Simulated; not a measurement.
# Cu6GeSb: rigid cleavage, part 2 of 2

The task, for Cu6GeSb: open the crystal across a (0 0 1) plane.

DFT PBE, scalar-relativistic, plane waves, PAW.

### 7 Changed: occupations.width 0.3, mixing.algorithm anderson, mixing.beta 0.1

Input file input.yaml:

```yaml
crystal:
  lattice:
    - [-4.2877939487, 0.0, 0.0]
    - [-2.1438969743, -3.7133384858, 0.0]
    - [0.0, 0.0, 15.6841275918]
  atoms:
    - { symbol: Cu, position: [0.0, 1.0, 0.7691234399] }
    - { symbol: Cu, position: [0.0, 1.0, 0.2850631215] }
    - { symbol: Cu, position: [0.0, 0.0, 0.0430329623] }
    - { symbol: Cu, position: [0.0, 0.0, 0.5270932807] }
    - { symbol: Cu, position: [0.3333333333, 0.3333333333, 0.1290923928] }
    - { symbol: Cu, position: [0.3333333333, 0.3333333333, 0.6131527112] }
    - { symbol: Cu, position: [0.6666666667, 0.6666666667, 0.208513655] }
    - { symbol: Cu, position: [0.6666666667, 0.6666666667, 0.6925739734] }
    - { symbol: Cu, position: [0.6666666667, 0.6666666667, 0.8456729064] }
    - { symbol: Cu, position: [0.6666666667, 0.6666666667, 0.361612588] }
    - { symbol: Cu, position: [0.3333333333, 0.3333333333, 0.9250941686] }
    - { symbol: Cu, position: [0.3333333333, 0.3333333333, 0.4410338502] }
    - { symbol: Ge, position: [0.3333333333, 0.3333333333, 0.7691234399] }
    - { symbol: Ge, position: [0.3333333333, 0.3333333333, 0.2850631215] }
    - { symbol: Sb, position: [0.6666666667, 0.6666666667, 0.0430329623] }
    - { symbol: Sb, position: [0.6666666667, 0.6666666667, 0.5270932807] }
basis:
  ecutwfc: 420
kpoints:
  mp_grid: { grid: [10, 10, 3] }
hamiltonian:
  xc: pbe
scf:
  occupations: { method: gaussian, width: 0.3 }
  mixing: { algorithm: anderson, beta: 0.1 }
output:
  forces: true
  eigenvalues: true
  stress: true
```

Run with:

```sh
> dft run input.yaml --threads 2 --pin off --max-ram 5120MiB --backend cpu --events-out ev --progress --plain --runs-dir out
```

Standard output:

```text
Warning: RAYON_NUM_THREADS=2 ignored (pool sized by the plan → 2); use --threads N
Engine: dft, aarch64-unknown-linux-gnu
Pseudopotentials: kind: paw
Pseudopotential: Cu, paw, valence charge 19, recommended cutoff 420 eV (normal), Cu.paw
Pseudopotential: Ge, paw, valence charge 14, recommended cutoff 420 eV (normal), Ge.paw
Pseudopotential: Sb, paw, valence charge 15, recommended cutoff 420 eV (normal), Sb.paw
Functional definition: PBE
  parameter kappa = 0.804
  parameter beta = 0.06672455060314922
  exchange = pbe_x(kappa = kappa, mu = beta*pi^2/3)
  correlation = pbe_c(beta = beta)
Crystal: 16 atoms, lattice volume = 249.723 Å³
Basis set: ecut = 420 eV, 4847 PW (Γ), exchange–correlation on 60×60×216 points (8 copies of the dense FFT grid, shifted against one another)
Bands: 172, of which v1, the nominal top of the filled ones, is band 143 counted from 1 (142 counted from 0)
Symmetry: 6 space group operations
Space group: P3m1 (ITA 156), of the structure as read, at distance tolerance 6.3e-5 Å
k-points: 36 of 300 (time reversal used)
Non-local potential: Cu, projectors of the file, l = 0: 3, l = 1: 2, l = 2: 3, l = 3: 1
Non-local potential: Ge, projectors of the file, l = 0: 2, l = 1: 2, l = 2: 3, l = 3: 1
Non-local potential: Sb, projectors of the file, l = 0: 2, l = 1: 2, l = 2: 2, l = 3: 2
PAW form: soft (Blöchl's): semilocal exchange-correlation on the pseudo side does not see the compensation charge
PAW one-centre angular grid: Cu, 590 points (default); XC on 64 Gauss nodes
PAW one-centre angular grid: Ge, 590 points (default); XC on 64 Gauss nodes
PAW one-centre angular grid: Sb, 590 points (default); XC on 64 Gauss nodes
Initial density: superposition of atomic densities (neutral atoms: chi_scale 0, normalization atom), corrected by the library's trained network
Initial wavefunctions: pseudopotential atomic-orbital guess
Functional: x = pbe(κ = 0.804, μ = 0.2195149727645171), c = pbe(β = 0.06672455060314922)
SCF iter   1: F=—  HF=-101058.244485 eV  |F-HF|=—  |Δ(HF+E_count)|=         —  Δρ=3.67e-3  dr2=8.51e-2  ethr=1.77e-3  ⟨swp⟩=5.0  Hψ=21462  notcnv=0  defer=5
preconditioner: auto → LDOS  [metal: Δε(μ)=0.016 eV  Ē_g=13.541 eV  σ=0.300 eV  W_gap=0.03  n_scr=78 (ndim 8)  ℏωp=32.4 eV  f_vac=0.020  D(μ)=3.18/eV (n_scr^D=6)  β=0.1 kept]
SCF iter   2: F=—  HF=-101058.242001 eV  |F-HF|=—  |Δ(HF+E_count)|=   2.48e-3  Δρ=2.68e-3  dr2=5.64e-2  ethr=2.98e-5  ⟨swp⟩=1.1  Hψ=7133  notcnv=0  defer=5  κ⁻¹=1.0e0(r=1)
SCF iter   3: F=—  HF=-101058.237529 eV  |F-HF|=—  |Δ(HF+E_count)|=   4.47e-3  Δρ=1.23e-3  dr2=7.43e-3  ethr=1.97e-5  ⟨swp⟩=2.1  Hψ=6084  notcnv=0  defer=5  κ⁻¹=1.2e-3(r=2)
SCF iter   4: F=—  HF=-101058.237223 eV  |F-HF|=—  |Δ(HF+E_count)|=   3.06e-4  Δρ=9.52e-4  dr2=1.34e-3  ethr=2.60e-6  ⟨swp⟩=2.0  Hψ=6905  notcnv=0  defer=5  κ⁻¹=1.2e-4(r=3)
SCF iter   5: F=—  HF=-101058.237017 eV  |F-HF|=—  |Δ(HF+E_count)|=   2.07e-4  Δρ=3.63e-4  dr2=2.87e-4  ethr=4.68e-7  ⟨swp⟩=2.0  Hψ=7880  notcnv=0  defer=5  κ⁻¹=2.0e-5(r=4)
SCF iter   6: F=—  HF=-101058.237044 eV  |F-HF|=—  |Δ(HF+E_count)|=   2.75e-5  Δρ=2.93e-4  dr2=1.20e-4  ethr=1.00e-7  ⟨swp⟩=2.0  Hψ=8050  notcnv=0  defer=5  κ⁻¹=8.1e-7(r=5)
SCF iter   7: F=—  HF=-101058.237071 eV  |F-HF|=—  |Δ(HF+E_count)|=   2.67e-5  Δρ=2.42e-4  dr2=1.12e-4  ethr=4.21e-8  ⟨swp⟩=2.0  Hψ=10352  notcnv=0  defer=5  κ⁻¹=5.0e-7(r=6)
SCF iter   8: F=—  HF=-101058.237053 eV  |F-HF|=—  |Δ(HF+E_count)|=   1.78e-5  Δρ=7.03e-5  dr2=6.77e-6  ethr=3.90e-8  ⟨swp⟩=2.0  Hψ=7861  notcnv=0  defer=5  κ⁻¹=4.4e-7(r=7)
SCF iter   9: F=—  HF=-101058.236714 eV  |F-HF|=—  |Δ(HF+E_count)|=   3.38e-4  Δρ=2.97e-5  dr2=1.48e-6  ethr=2.37e-9  ⟨swp⟩=2.0  Hψ=8219  notcnv=0  defer=5  κ⁻¹=1.7e-7(r=7)
SCF iter  10: F=—  HF=-101058.236715 eV  |F-HF|=—  |Δ(HF+E_count)|=   1.45e-7  Δρ=1.74e-5  dr2=6.87e-7  ethr=5.17e-10  ⟨swp⟩=1.8  Hψ=6641  notcnv=0  defer=5  κ⁻¹=9.1e-7(r=7)
SCF iter  11: F=-101058.236714 eV  HF=-101058.236715 eV  |F-HF|=5.59e-8  |Δ(HF+E_count)|=   3.93e-8  Δρ=5.83e-6  dr2=8.10e-8  ethr=3.50e-11  ⟨swp⟩=8.3  Hψ=31139  notcnv=0
SCF 1 converged in 11 iterations: F = -101058.236714 eV  dr2 = 8.10e-8
SCF converged after 11 iterations
Stability not checked: this state was not tested for a lower state beside it, because the mixer in use, unlike msr1, does not test its closes by its own steps (another_mixer; see scf.mixing.algorithm and scf.lower_state_search)
Free energy (F): -101058.236714 eV
Harris-Foulkes:  -101058.236715 eV  (|F-HF|=5.59e-8)
Internal energy: -101058.094945 eV  (E = F + TS)
E sigma→0 (E₀):  -101058.165830 eV
Entropy (-TS):   -0.141769 eV (-8.861 meV/atom)
Fermi energy:    13.604138 eV
--- Per-component energies (eV) ---
  E_band       = -5459.850070
  E_kinetic    = 4234.946213
  E_local      = -63491.843883  (includes V_loc(G=0)·N_el)
  E_nonlocal   = 6308.403702
  E_hartree    = 28168.894523
  E_xc         = -1491.021439
  E_vxc        = -1693.315492  (∫ρ·V_xc dr)
  E_paw        = -33209.660366  (= ΣΔE_a)
  E_vpaw       = -7155.851854  (= ΣTr[D̂ρ^β])
  E_aug_tail   = 0.004152  (compensation charges beyond the density's cutoff)
  E_ewald      = -41577.817848
  E_smearing   = -0.141769  (= −TS)
  E_closure    = 0.000000  (closes the sum)
  Σ components = -101058.236714   (vs F -101058.236714, Δ=0.00e0)
--- Forces (eV/Å), atoms counted from 1 ---
  atom   1  Cu     0.00000000     0.00000000     0.12423522
  atom   2  Cu     0.00000000     0.00000000     0.00950156
  atom   3  Cu    -0.00000000    -0.00000000    -0.06928573
  atom   4  Cu    -0.00000000    -0.00000000     0.00630280
  atom   5  Cu    -0.00000000    -0.00000000    -0.11282027
  atom   6  Cu    -0.00000000    -0.00000000    -0.02376669
  atom   7  Cu     0.00000000     0.00000000     0.00768578
  atom   8  Cu     0.00000000     0.00000000     0.00505203
  atom   9  Cu     0.00000000     0.00000000     0.53271559
  atom  10  Cu     0.00000000     0.00000000     0.00231522
  atom  11  Cu     0.00000000     0.00000000     0.26761168
  atom  12  Cu    -0.00000000    -0.00000000    -0.00667171
  atom  13  Ge    -0.00000000     0.00000000     0.31690961
  atom  14  Ge    -0.00000000    -0.00000000     0.01258904
  atom  15  Sb     0.00000000    -0.00000000    -1.10279869
  atom  16  Sb     0.00000000     0.00000000     0.03036520
  max |Σ_I F_I| component: 5.93e-5 eV/Å
--- Stress (GPa, compression-positive) ---
       -1.245403      -0.000000      -0.000000
       -0.000000      -1.245403      -0.000000
       -0.000000      -0.000000      -2.515723
  P = ⅓ Tr σ = -1.6688 GPa (-16.688 kbar)
--- Band table (eV; the first three rows and the last of 36) ---
  k-point 0: bands = ["-99.5661", "-99.3713", "-99.1928", "-99.1759", "-99.1019", "-99.0951", "-99.0775", "-99.0623", "-99.0477", "-99.0433", "-98.8406", "-98.6936", "-57.0429", "-57.0429", "-56.8402", "-56.8402", "-56.7758", "-56.6331", "-56.6088", "-56.5897", "-56.5713", "-56.5560", "-56.5547", "-56.5547", "-56.5374", "-56.5374", "-56.5350", "-56.5350", "-56.5105", "-56.5105", "-56.5059", "-56.4698", "-56.4514", "-56.4514", "-56.4399", "-56.4399", "-56.4144", "-56.4144", "-56.4029", "-56.4029", "-56.3094", "-56.2720", "-56.2481", "-56.2149", "-56.2149", "-56.1633", "-56.0483", "-56.0483", "-15.8238", "-15.8238", "-15.8072", "-15.7747", "-15.7747", "-15.5533", "-15.5452", "-15.5452", "-15.5219", "-15.5219", "-10.9908", "-10.9908", "-10.9795", "-10.9589", "-10.9589", "-10.9570", "-10.9570", "-10.9396", "-10.9190", "-10.9190", "1.5155", "2.0955", "2.8721", "3.1766", "7.0318", "8.1130", "8.4295", "8.5026", "8.5026", "8.9489", "8.9489", "9.1368", "9.1368", "9.2027", "9.2027", "9.4568", "9.6557", "9.8188", "9.8188", "9.8358", "9.8973", "9.8973", "9.9572", "10.0073", "10.0073", "10.0926", "10.1120", "10.1120", "10.1513", "10.1513", "10.2264", "10.2264", "10.2929", "10.2929", "10.6226", "10.6226", "10.7127", "10.7524", "10.7524", "10.8546", "10.8546", "10.9163", "10.9163", "10.9653", "10.9764", "10.9764", "11.0339", "11.0772", "11.0772", "11.0856", "11.1025", "11.1025", "11.1576", "11.1576", "11.1840", "11.2486", "11.2486", "11.2885", "11.2885", "11.4443", "11.4443", "11.4759", "11.4759", "11.6148", "11.6248", "11.6248", "11.8742", "14.0449", "14.2331", "14.3339", "14.3339", "14.5299", "14.5299", "14.5512", "14.6535", "14.7852", "15.2158", "15.2158", "15.2658", "15.2658", "15.4363", "16.5040", "16.5040", "16.8050", "16.8050", "16.9207", "16.9207", "17.4625", "17.4625", "18.0162", "18.2401", "18.3080", "18.5484", "18.5484", "18.6198", "18.7755", "18.9281", "19.4830", "19.7516", "20.4730", "20.5310", "20.5310", "20.8823", "20.8823"]
  k-point 1: bands = ["-99.5661", "-99.3713", "-99.1928", "-99.1759", "-99.1019", "-99.0951", "-99.0775", "-99.0623", "-99.0477", "-99.0433", "-98.8406", "-98.6936", "-57.0429", "-57.0429", "-56.8402", "-56.8402", "-56.7758", "-56.6331", "-56.6088", "-56.5897", "-56.5713", "-56.5560", "-56.5547", "-56.5547", "-56.5374", "-56.5374", "-56.5350", "-56.5350", "-56.5105", "-56.5105", "-56.5059", "-56.4698", "-56.4514", "-56.4514", "-56.4399", "-56.4399", "-56.4144", "-56.4144", "-56.4029", "-56.4029", "-56.3094", "-56.2720", "-56.2481", "-56.2149", "-56.2149", "-56.1633", "-56.0483", "-56.0483", "-15.8238", "-15.8238", "-15.8072", "-15.7747", "-15.7747", "-15.5533", "-15.5452", "-15.5452", "-15.5219", "-15.5219", "-10.9908", "-10.9908", "-10.9795", "-10.9589", "-10.9589", "-10.9570", "-10.9570", "-10.9396", "-10.9190", "-10.9190", "1.5181", "2.0821", "2.9426", "3.1121", "7.1671", "7.7229", "8.5027", "8.5027", "8.8350", "8.9461", "8.9461", "9.1532", "9.1532", "9.1885", "9.1885", "9.2871", "9.6617", "9.8188", "9.8188", "9.8318", "9.8962", "9.8962", "9.9566", "10.0159", "10.0159", "10.1030", "10.1058", "10.1058", "10.1410", "10.1410", "10.2258", "10.2258", "10.3092", "10.3092", "10.6113", "10.6113", "10.7261", "10.7548", "10.7548", "10.8503", "10.8503", "10.9107", "10.9107", "10.9548", "10.9867", "10.9867", "11.0325", "11.0783", "11.0783", "11.1107", "11.1228", "11.1228", "11.1593", "11.1593", "11.1786", "11.2431", "11.2431", "11.2618", "11.2618", "11.3973", "11.4441", "11.4441", "11.4915", "11.4915", "11.6205", "11.6205", "12.3754", "13.2507", "14.3415", "14.3415", "14.4192", "14.5183", "14.5183", "14.6208", "14.6513", "14.8732", "15.2199", "15.2199", "15.2617", "15.2617", "15.9697", "16.5557", "16.5557", "16.8312", "16.8312", "16.9488", "16.9488", "17.1915", "17.2281", "17.2281", "18.1943", "18.3682", "18.7297", "18.8610", "18.9579", "18.9579", "19.2778", "19.6217", "19.7812", "19.7812", "19.9034", "19.9850", "21.3770", "21.3770"]
  k-point 2: bands = ["-99.5661", "-99.3713", "-99.1928", "-99.1759", "-99.1019", "-99.0951", "-99.0775", "-99.0623", "-99.0477", "-99.0433", "-98.8406", "-98.6936", "-57.0429", "-57.0429", "-56.8403", "-56.8402", "-56.7758", "-56.6331", "-56.6088", "-56.5897", "-56.5714", "-56.5570", "-56.5547", "-56.5538", "-56.5374", "-56.5374", "-56.5350", "-56.5348", "-56.5106", "-56.5105", "-56.5059", "-56.4698", "-56.4515", "-56.4514", "-56.4399", "-56.4398", "-56.4144", "-56.4142", "-56.4031", "-56.4028", "-56.3094", "-56.2720", "-56.2481", "-56.2149", "-56.2149", "-56.1633", "-56.0483", "-56.0483", "-15.8241", "-15.8233", "-15.8068", "-15.7748", "-15.7747", "-15.5530", "-15.5454", "-15.5448", "-15.5220", "-15.5219", "-10.9909", "-10.9905", "-10.9793", "-10.9590", "-10.9586", "-10.9571", "-10.9571", "-10.9394", "-10.9191", "-10.9190", "1.6033", "2.1817", "2.9590", "3.2539", "7.1139", "8.1118", "8.2369", "8.5390", "8.5589", "8.8973", "8.9854", "8.9893", "9.0861", "9.1735", "9.2412", "9.4670", "9.7369", "9.8264", "9.8356", "9.8538", "9.8951", "9.8960", "9.9616", "10.0132", "10.0151", "10.0910", "10.1250", "10.1330", "10.1733", "10.1885", "10.2316", "10.2431", "10.2795", "10.3005", "10.6004", "10.6343", "10.7013", "10.7246", "10.7357", "10.8125", "10.8185", "10.8803", "10.9020", "10.9444", "10.9575", "10.9732", "11.0263", "11.0406", "11.0481", "11.0761", "11.0959", "11.1056", "11.1308", "11.1385", "11.2081", "11.2330", "11.2390", "11.2774", "11.2862", "11.4192", "11.4245", "11.4450", "11.4686", "11.5893", "11.6209", "11.6440", "11.8861", "13.2436", "13.4640", "13.8241", "13.8632", "13.8814", "14.0822", "14.1130", "14.7342", "14.7520", "15.0373", "15.1771", "15.4930", "15.6032", "15.8962", "16.5529", "16.9019", "16.9755", "17.0092", "17.2526", "17.3752", "17.4594", "17.4862", "17.9086", "18.0359", "18.3029", "18.3451", "18.7846", "19.1306", "19.3361", "19.7041", "19.7860", "20.0728", "20.3754", "20.4820", "20.6112", "20.6969", "20.9291"]
  k-point 35: bands = ["-99.5661", "-99.3713", "-99.1928", "-99.1759", "-99.1019", "-99.0951", "-99.0776", "-99.0622", "-99.0478", "-99.0433", "-98.8406", "-98.6937", "-57.0430", "-57.0429", "-56.8404", "-56.8402", "-56.7759", "-56.6331", "-56.6089", "-56.5898", "-56.5727", "-56.5608", "-56.5548", "-56.5511", "-56.5376", "-56.5369", "-56.5353", "-56.5330", "-56.5111", "-56.5096", "-56.5050", "-56.4702", "-56.4519", "-56.4514", "-56.4405", "-56.4397", "-56.4157", "-56.4101", "-56.4065", "-56.4020", "-56.3094", "-56.2717", "-56.2482", "-56.2151", "-56.2148", "-56.1629", "-56.0484", "-56.0483", "-15.8241", "-15.8221", "-15.8024", "-15.7764", "-15.7756", "-15.5488", "-15.5456", "-15.5437", "-15.5234", "-15.5228", "-10.9910", "-10.9898", "-10.9770", "-10.9590", "-10.9580", "-10.9578", "-10.9575", "-10.9371", "-10.9200", "-10.9195", "2.9696", "3.5199", "4.2942", "4.3134", "7.0447", "7.5178", "7.5745", "7.7100", "7.8038", "8.2156", "8.2759", "8.3452", "8.9384", "9.2675", "9.3697", "9.5422", "9.7313", "9.7980", "9.8251", "9.9388", "9.9707", "9.9996", "10.0296", "10.0606", "10.0943", "10.1342", "10.1608", "10.1852", "10.2409", "10.2556", "10.2973", "10.3121", "10.3497", "10.4178", "10.4492", "10.4778", "10.5123", "10.5466", "10.5654", "10.6551", "10.6953", "10.7010", "10.7312", "10.7628", "10.8080", "10.8463", "10.8551", "10.9280", "10.9495", "10.9581", "10.9649", "10.9899", "11.0232", "11.0598", "11.0752", "11.0930", "11.1224", "11.1372", "11.1844", "11.1996", "11.2112", "11.2344", "11.2677", "11.2948", "11.3227", "11.3638", "11.3976", "11.4529", "11.4869", "11.5764", "11.7815", "12.0391", "12.2851", "12.4135", "12.6693", "12.8208", "13.8865", "14.6887", "15.0289", "15.4621", "16.0901", "16.6643", "16.9007", "18.0677", "18.3789", "18.6424", "18.7082", "18.9123", "18.9866", "19.2319", "19.4920", "19.5924", "19.8359", "20.1130", "20.5863", "20.7960", "21.0991", "21.2153", "21.4319", "21.7041", "21.8873", "22.7637", "22.9028", "23.1225"]
```

Wall time 3.7 min (2 threads of Arm Neoverse N1, shared host); peak memory 1.4 GiB.

```tsv
run	ending	energy change	pressure (GPa)	gap (eV)	force (eV/Å)	cycles	time
step 6	converged	0	-1.7	0.00	1.10	9	3.4 min
variant	converged	+0.2 meV/atom (σ→0)	-1.7	0.00	1.10	11	3.7 min
```

Changing the smearing and mixing hardly moves the energy: +0.2 meV/atom. Cost: 11 SCF cycles against 9.

### 8 All points together

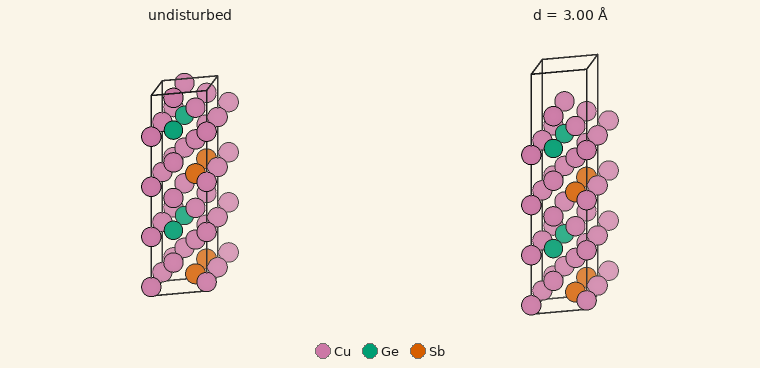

The undisturbed cell and the costliest point of the scan, at one scale, with neighbouring cells.

The scan, with free energies counted from the undisturbed cell:

```tsv
d (Å)	energy (J/m²)	traction (GPa)
0.00	0.00	-0.1
0.50	0.43	12.4
1.00	1.03	10.9
3.00	2.00	1.1
```

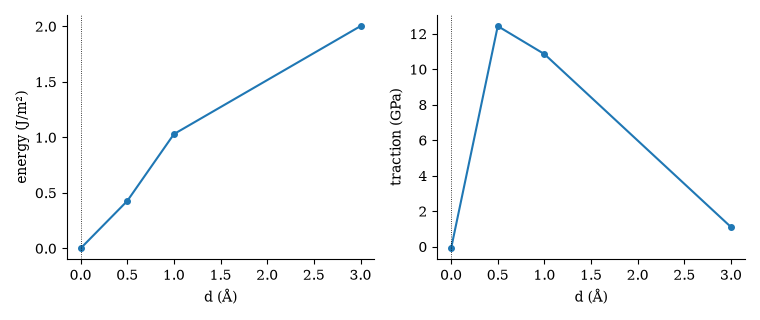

energy and traction along the scan.

### 9 Outcome

What follows sums up all 2 parts.

```
                                                                                           quantity                   value
                                                                               energy at d = 3.00 Å               2.00 J/m²
                                                                           largest traction sampled  12.4 GPa at d = 0.50 Å
step 7, run with occupations.width 0.3, mixing.algorithm anderson, mixing.beta 0.1 (against step 6)           +0.2 meV/atom
```

**Reading.** At the widest gap sampled, 3.00 Å, the traction is still 1.1 GPa, so 2.00 J/m² is not yet the full work of separation. The traction peaks at 12.4 GPa near 0.50 Å, an estimate of the ideal strength of rigid blocks on this coarse sampling. The runs treat Sb without spin-orbit coupling.
